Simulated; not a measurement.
# Neighbours in ZnCu₂SnS₄, shell by shell

ZnCu₂SnS₄ in the tetragonal space group I4̄; a = 5.374 Å and c = 10.754 Å. The picture shows the structure after relaxing cell and atoms with PBEsol.

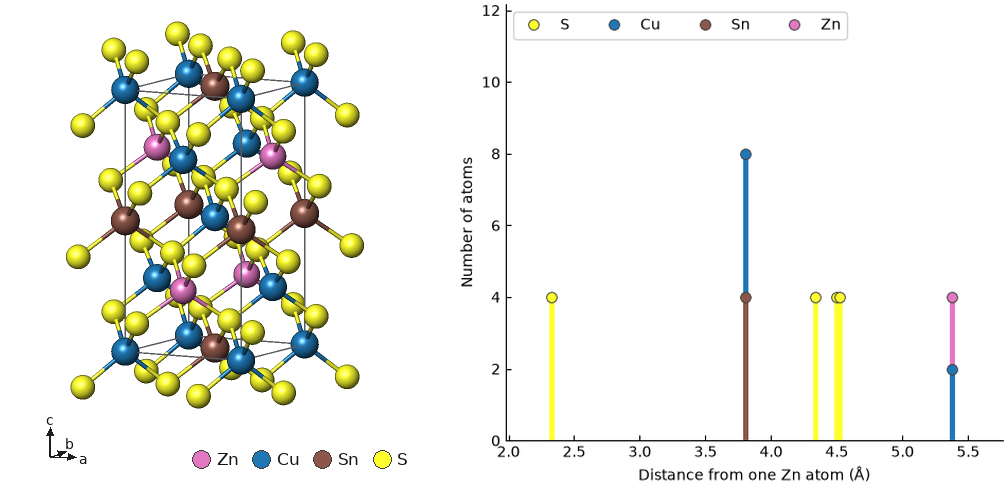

Counting outward from one Zn, the atoms come in shells: 4 S at 2.33 Å, 8 Cu at 3.80 Å, 4 Sn at 3.80 Å and 4 S at 4.33 Å. These are the distances at which a pair distribution function of the crystal peaks. The nearest other Zn atoms lie 5.37 Å away, 2.31 times as far as the first shell.

| distance (Å) | element | atoms |
| --- | --- | --- |
| 2.328 | S | 4 |
| 3.800 | Cu | 8 |
| 3.801 | Sn | 4 |
| 4.334 | S | 4 |
| 4.493 | S | 4 |
| 4.518 | S | 4 |
| 5.374 | Zn | 4 |
| 5.377 | Cu | 2 |

The run (cell relaxation, PBEsol, ZnCu2SnS4, 8 atoms, k-mesh 8×8×8, cutoff 420 eV) took 7.1 s on 1 × NVIDIA GB200 (shared by up to 2 runs) with 16 threads of Arm Neoverse V2, shared host.
